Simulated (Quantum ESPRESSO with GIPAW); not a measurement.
# CaCl₂: what parts the ³⁵Cl shieldings of Cl(1) and Cl(2)

CaCl₂ (space group Pnma, No. 62). GIPAW with PBEsol, as programmed for Quantum ESPRESSO, gave the shielding tensors, after the atoms had been relaxed in the given cell. The method adds up four parts: the currents of the core electrons, of the valence electrons as smooth waves, and two corrections for what these waves miss close to the nucleus, one diamagnetic and one paramagnetic.

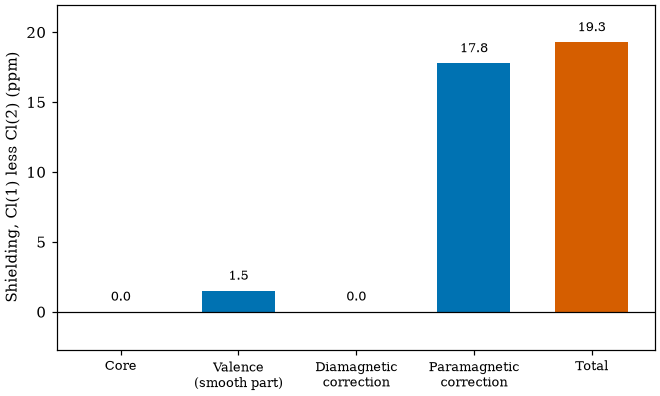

| site | neighbours | core | valence | diamagnetic corr. | paramagnetic corr. | shielding (ppm) |
| --- | --- | --- | --- | --- | --- | --- |
| Cl(2) | two Ca at 2.58 to 2.62 Å | 1049.9 | 65.0 | −7.9 | −386.9 | 720.0 |
| Cl(1) | three Ca at 2.71 to 2.74 Å | 1049.9 | 66.5 | −7.9 | −369.1 | 739.3 |

Cl(1) is shielded by 19.3 ppm more than Cl(2). Most of this, 17.8 ppm, comes from the paramagnetic correction. The core part is that of the free atom and so the same on both. The paramagnetic part depends on how easily the field mixes filled with empty states around the atom, which is where neighbours and bonds tell. NMR of CaCl₂ has been measured on another structure (Pnnm).

Values given without a source come from calculations.

Measured cost of this study's runs, whether or not they are used above (PBEsol, CaCl2, 12 atoms, k-mesh 2×3×2, cutoff 55 Ry), all on 4 MPI ranks of AMD EPYC 7R43 (Zen 3), shared host:

| program | run | wall time |
| --- | --- | --- |
| Quantum ESPRESSO's pw.x | SCF | 1.9 min |
| Quantum ESPRESSO's gipaw.x | NMR shieldings | 6.4 min |

Each time is that of one step. Some steps read the files of earlier runs, which need not all be listed here.

[This study's Quantum ESPRESSO runs used a patched development version (8.0dev).]
